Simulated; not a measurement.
# C₃H₄N₂: a spread of methods and bases, part 2 of 2

Gaussian basis; the settings change from run to run.

### 7 B97M-V/aug-cc-pVDZ

Set apart from the defaults: multiplicity 3, restricted open-shell orbitals, atoms shaken by 0.15 Å.

The input, in.yaml:

```yaml
crystal:
  periodic: [false, false, false]
  atoms:
    - {symbol: C, position_ang: [0.801709, 1.031857, -0.298426]}
    - {symbol: C, position_ang: [-0.188741, 0.156219, -0.034425]}
    - {symbol: N, position_ang: [0.143959, -1.263979, 0.597964]}
    - {symbol: C, position_ang: [-1.037847, -0.258572, -0.513914]}
    - {symbol: N, position_ang: [-2.393789, -0.387221, -1.377194]}
    - {symbol: H, position_ang: [0.258634, 1.624057, -0.961571]}
    - {symbol: H, position_ang: [1.677524, 1.168727, 0.406549]}
    - {symbol: H, position_ang: [-0.502416, -1.641290, 1.024181]}
    - {symbol: H, position_ang: [1.062068, -0.862111, 1.545983]}
basis:
  gaussian: {orbitals: aug-cc-pVDZ}
magnetization: {spin_polarized: false, initial_magnetization: 2}
hamiltonian: {xc: {name: B97M-V}}
output: {forces: true}
```

The run is started by

```
> dft run in.yaml --threads 2 --pin off --events-out ev --progress --plain --max-ram 4352MiB
```

Log:

```text
Functional definition: B97M-V
  name "B97M-V"
  cite "Mardirossian & Head-Gordon, J. Chem. Phys. 142, 074111 (2015) doi:10.1063/1.4907719"
  cite "Becke, J. Chem. Phys. 107, 8554 (1997) doi:10.1063/1.475007"
  cite "Vydrov & Van Voorhis, J. Chem. Phys. 133, 244103 (2010) doi:10.1063/1.3521275"
  # Of w^i u^j: cxij and so on, Table III.
  parameter cx00 = 1.000
  parameter cx01 = 1.308
  parameter cx02 = 1.901
  parameter cx10 = 0.416
  parameter cx11 = 3.070
  parameter css00 = 1.000
  parameter css02 = -1.855
  parameter css10 = -5.668
  parameter css32 = -20.497
  parameter css42 = -20.364
  parameter cos00 = 1.000
  parameter cos01 = 1.573
  parameter cos03 = -6.298
  parameter cos10 = 2.535
  parameter cos32 = -6.427
  parameter b = 6.0
  parameter c = 0.01
  gx(w, u) = cx00 + cx01*u + cx02*u^2 + (cx10 + cx11*u)*w
  gss(w, u) = css00 + css02*u^2 + css10*w + (css32*w^3 + css42*w^4)*u^2
  gos(w, u) = cos00 + cos01*u + cos03*u^3 + cos10*w + cos32*w^3*u^2
  exchange = spin_sum(e_x_unif_s*gx(b97_w, b97_u_x))
  correlation = spin_sum(e_c_pw_mod_same_spin*gss(b97_w, b97_u_same))
      + integral(e_c_pw_mod_opposite_spin*gos(b97_w_opposite, b97_u_opposite)) + vv10(b, c)
1398 factors; their error is unknown
mean field evaluation 1: about -6117.4988 eV, gradient 8.7e1 eV
mean field evaluation 2: about -5930.1484 eV, gradient 2.4e2 eV
mean field evaluation 4: about -6115.5979 eV, gradient 8.4e1 eV
mean field evaluation 8: about -6141.4376 eV, gradient 6.4e-1 eV
mean field evaluation 16: about -6141.3993 eV, gradient 7.2e-3 eV
mean field evaluation 32: about -6141.3993 eV, gradient 1.6e-5 eV
mean field evaluation 64: about -6109.2273 eV, gradient 6.3e1 eV
mean field -6141.39929085 eV, -225.6922611486 hartree, gradient 1.6e-5 eV, S^2 2.000000; 3 other end points of the search recorded, 0 dependent functions left out
the calculation of the forces begins
reference -6141.39940596 eV, -225.6922653791 hartree; 19, 17 occupied and 132, 134 virtual orbitals, 1398 factors
Total energy: -6141.39940596 eV, -225.6922653791 hartree
Atom 0 at     0.801709     1.031857    -0.298426 Å, force     2.898806     1.342096     1.918365 eV/Å
Atom 1 at    -0.188741     0.156219    -0.034425 Å, force    25.349556     6.693138    16.079088 eV/Å
Atom 2 at     0.143959    -1.263979     0.597964 Å, force    13.988665     6.476281    -2.236724 eV/Å
Atom 3 at    -1.037847    -0.258572    -0.513914 Å, force   -35.931837   -11.451066   -20.590510 eV/Å
Atom 4 at    -2.393789    -0.387221    -1.377194 Å, force     6.543656     0.220334     4.337045 eV/Å
Atom 5 at     0.258634     1.624057    -0.961571 Å, force     0.808821     2.598767    -1.451208 eV/Å
Atom 6 at     1.677524     1.168727     0.406549 Å, force    -1.191552     0.281684    -1.388176 eV/Å
Atom 7 at    -0.502416    -1.641290     1.024181 Å, force    -9.026657    -4.490591     6.230421 eV/Å
Atom 8 at     1.062068    -0.862111     1.545983 Å, force    -3.439458    -1.670643    -2.898301 eV/Å
Dipole moment:     0.587662     0.255531     0.584260 e Å
```

Run time: 28 s. Hardware: 2 threads of Arm Neoverse V2, shared host; peak memory 0.44 GiB.

Largest force 42.967 eV/Å, dipole 4.17 D.

### 8 CCSD/aug-cc-pVDZ

Options: a point charge of -1.00 e beside it.

The input, in.yaml:

```yaml
crystal:
  periodic: [false, false, false]
  atoms:
    - {symbol: C, position_ang: [0.707689, 1.086864, -0.244584]}
    - {symbol: C, position_ang: [-0.023189, -0.021399, -0.080194]}
    - {symbol: N, position_ang: [0.320532, -1.131281, 0.671044]}
    - {symbol: C, position_ang: [-1.269557, -0.148259, -0.781036]}
    - {symbol: N, position_ang: [-2.280636, -0.263748, -1.318531]}
    - {symbol: H, position_ang: [0.376352, 1.863718, -0.916504]}
    - {symbol: H, position_ang: [1.648931, 1.219054, 0.274597]}
    - {symbol: H, position_ang: [-0.448215, -1.669121, 1.036080]}
    - {symbol: H, position_ang: [1.056494, -0.982128, 1.342029]}
basis:
  gaussian: {orbitals: aug-cc-pVDZ, point_charges: [{charge: -1.00, position_ang: [6.405, 0.583, -0.409]}]}
hamiltonian: {xc: {name: HF}}
correlation: {method: ccsd}
```

Launched as before.

Log:

```text
Functional definition: HF
  name "HF"
  cite "Fock, Z. Phys. 61, 126 (1930) doi:10.1007/BF01340294"
  parent pbe
  exchange = exact_x
  correlation = 0
1512 factors; integrals over basis functions are off by at most 7.9e-4 eV
mean field evaluation 1: about -6114.0768 eV, gradient 3.9e1 eV
mean field evaluation 2: about -6114.0941 eV, gradient 3.9e1 eV
mean field evaluation 4: about -6117.9952 eV, gradient 6.5e0 eV
mean field evaluation 8: about -6118.1160 eV, gradient 4.2e-1 eV
mean field evaluation 16: about -6117.9766 eV, gradient 6.5e0 eV
mean field -6118.11694641 eV, -224.8366507721 hartree, gradient 2.4e-6 eV, S^2 0.000000; 0 other end points of the search recorded, 0 dependent functions left out; unrestricted orbitals would lower it
5 core orbitals not correlated: weight in the atoms' cores, before any rotation towards them, 1.000 or more for the frozen orbitals, at most 0.000 for the correlated occupied ones
reference -6118.11694641 eV, -224.8366507721 hartree; 13, 13 occupied and 133, 133 virtual orbitals, 1512 factors
second order -20.08495586 eV of doubles, -0.00000000 eV of singles
cycle   1  -20.09362915 eV  change   -8.7e-3 eV  update   1.1e-1
cycle   2  -20.67757430 eV  change   -5.8e-1 eV  update   3.6e-2
cycle   3  -20.83152181 eV  change   -1.5e-1 eV  update   1.8e-2
cycle   4  -20.82766772 eV  change    3.9e-3 eV  update   4.8e-3
cycle   5  -20.83063832 eV  change   -3.0e-3 eV  update   2.2e-3
cycle   6  -20.83122356 eV  change   -5.9e-4 eV  update   5.4e-4
cycle   7  -20.83104486 eV  change    1.8e-4 eV  update   3.0e-4
cycle   8  -20.83103707 eV  change    7.8e-6 eV  update   1.1e-4
cycle   9  -20.83104352 eV  change   -6.4e-6 eV  update   5.1e-5
cycle  10  -20.83101461 eV  change    2.9e-5 eV  update   1.6e-5
Total energy: -6138.94796102 eV, -225.6021764391 hartree
```

Wall time 16 s (2 threads of Arm Neoverse V2, shared host); peak memory 1.3 GiB.

T1 0.013.

### 9 BLYP/def2-SVP

Set apart from the defaults: charge +1, multiplicity 2, a point charge of 0.50 e beside it, D3(BJ) dispersion.

in.yaml, as its differences from that of step 8:

```diff
@@ -13,4 +13,5 @@
 basis:
-  gaussian: {orbitals: aug-cc-pVDZ, point_charges: [{charge: -1.00, position_ang: [6.405, 0.583, -0.409]}]}
-hamiltonian: {xc: {name: HF}}
-correlation: {method: ccsd}
+  gaussian: {orbitals: def2-SVP, point_charges: [{charge: 0.50, position_ang: [4.929, -0.098, 0.228]}]}
+total_charge: 1
+magnetization: {spin_polarized: true, initial_magnetization: 1}
+hamiltonian: {xc: {name: BLYP}, dispersion: d3bj}
```

Launched as before.

Log:

```text
Functional definition: BLYP
  name "BLYP"
  cite "Becke, Phys. Rev. A 38, 3098 (1988) doi:10.1103/PhysRevA.38.3098"
  cite "Lee, Yang & Parr, Phys. Rev. B 37, 785 (1988) doi:10.1103/PhysRevB.37.785"
  parameter beta = 0.0042
  parameter a = 0.04918
  parameter b = 0.132
  parameter c = 0.2533
  parameter d = 0.349
  exchange = b88_x(beta = beta)
  correlation = lyp_c(a = a, b = b, c = c, d = d)
1050 factors; their error is unknown
mean field evaluation 1: about -6126.0571 eV, gradient 5.0e1 eV
mean field evaluation 2: about -6102.2644 eV, gradient 7.6e1 eV
mean field evaluation 4: about -6136.6047 eV, gradient 1.5e1 eV
mean field evaluation 8: about -6137.9497 eV, gradient 8.2e-1 eV
mean field evaluation 16: about -6137.8887 eV, gradient 2.2e-3 eV
mean field evaluation 32: about -6136.9608 eV, gradient 4.4e0 eV
mean field -6137.88874290 eV, -225.5632508911 hartree, gradient 3.4e-5 eV, S^2 0.755591; 3 other end points of the search recorded, 0 dependent functions left out
reference -6137.88901756 eV, -225.5632609849 hartree; 18, 17 occupied and 72, 73 virtual orbitals, 1050 factors
Total energy: -6138.26062762 eV, -225.5769174026 hartree
```

Run time: 2.3 s. Hardware: 2 threads of Arm Neoverse V2, shared host; peak memory 0.44 GiB.

⟨S²⟩ 0.756.

### 10 PBE/def2-TZVPD

Options: atoms shaken by 0.03 Å, D3(BJ) with three-body dispersion.

The input, in.yaml:

```yaml
crystal:
  periodic: [false, false, false]
  atoms:
    - {symbol: C, position_ang: [0.682537, 1.100516, -0.214808]}
    - {symbol: C, position_ang: [-0.012756, -0.021744, -0.056137]}
    - {symbol: N, position_ang: [0.328089, -1.112807, 0.709839]}
    - {symbol: C, position_ang: [-1.296425, -0.106693, -0.766380]}
    - {symbol: N, position_ang: [-2.247946, -0.274416, -1.306936]}
    - {symbol: H, position_ang: [0.377782, 1.864649, -0.922043]}
    - {symbol: H, position_ang: [1.650353, 1.233397, 0.267630]}
    - {symbol: H, position_ang: [-0.467133, -1.690721, 1.030971]}
    - {symbol: H, position_ang: [1.083042, -0.972477, 1.343920]}
basis:
  gaussian: {orbitals: def2-TZVPD}
hamiltonian: {xc: {name: PBE}, dispersion: d3bjatm}
```

The command is unchanged.

Log:

```text
Functional definition: PBE
  name "PBE"
  cite "Perdew, Burke & Ernzerhof, Phys. Rev. Lett. 77, 3865 (1996) doi:10.1103/PhysRevLett.77.3865"
  parent pbe
  parameter kappa = 0.804
  parameter beta = 0.06672455060314922
  exchange = pbe_x(kappa = kappa, mu = beta*pi^2/3)
  correlation = pbe_c(beta = beta)
1084 factors; their error is unknown
mean field evaluation 1: about -6136.0172 eV, gradient 8.1e1 eV
mean field evaluation 2: about -6117.1111 eV, gradient 1.2e2 eV
mean field evaluation 4: about -6149.0420 eV, gradient 1.5e1 eV
mean field evaluation 8: about -6149.5561 eV, gradient 2.0e-1 eV
mean field evaluation 16: about -6149.5230 eV, gradient 7.8e-4 eV
mean field -6149.52299245 eV, -225.9908016762 hartree, gradient 3.0e-5 eV, S^2 0.000000; 0 other end points of the search recorded, 0 dependent functions left out
reference -6149.52303697 eV, -225.9908033122 hartree; 18, 18 occupied and 203, 203 virtual orbitals, 1084 factors
Total energy: -6149.70034207 eV, -225.9973191546 hartree
```

Wall time 2.7 s (2 threads of Arm Neoverse V2, shared host); peak memory 0.44 GiB.

### 11 The runs in one table

```
               level  charge  multiplicity               geometry  functions  energy (eV)   time
      MP2/def2-mTZVP       0             1                relaxed        107    -6138.519    2 s
        BHLYP/6-31G*       0             3                 shaken         83    -6146.142  1.6 s
r2SCAN0/ANO-RCC-VTZP       0             1                relaxed        206    -6155.898   22 s
      revPBE/cc-pVTZ       1             2                relaxed        206    -6146.589  3.5 s
   PBEsol/def2-TZVPP       0             1                 scaled        211    -6124.350   13 s
  B97M-V/aug-cc-pVDZ       0             3                 shaken        151    -6141.399   28 s
    CCSD/aug-cc-pVDZ       0             1  relaxed, point charge        151    -6138.948   16 s
       BLYP/def2-SVP       1             2  relaxed, point charge         90    -6138.261  2.3 s
      PBE/def2-TZVPD       0             1                 shaken        221    -6149.700  2.7 s
```

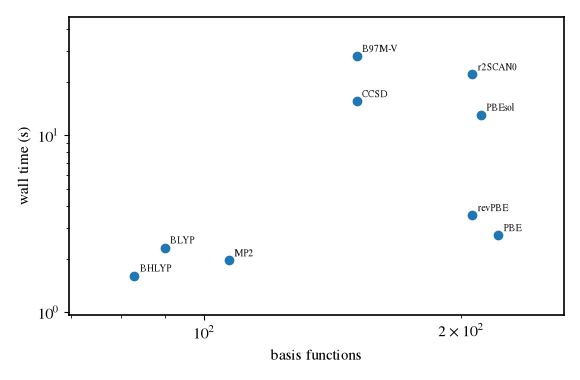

Wall time against the number of basis functions (shared host).

### 12 Results

The summary covers parts 1 to 2.

| quantity | value |
| --- | --- |
| runs | 9 |
| quickest | BHLYP/6-31G*, 1.6 s |
| slowest | B97M-V/aug-cc-pVDZ, 28 s |
| spread of total energies, same state and geometry | 17.4 eV |
| dipole, same state and geometry | 4.05 to 4.24 D |

**Reading.** B97M-V/aug-cc-pVDZ took 17 times as long as BHLYP/6-31G*. The jobs differ in tasks and options as well as level. The totals spread over 17 eV; they can't be compared across methods or bases. At the PBE0-D4/def2-TZVP geometry and in the same state, runs without warnings or point charges leave forces up to 2.79 eV/Å (MP2/def2-mTZVP).
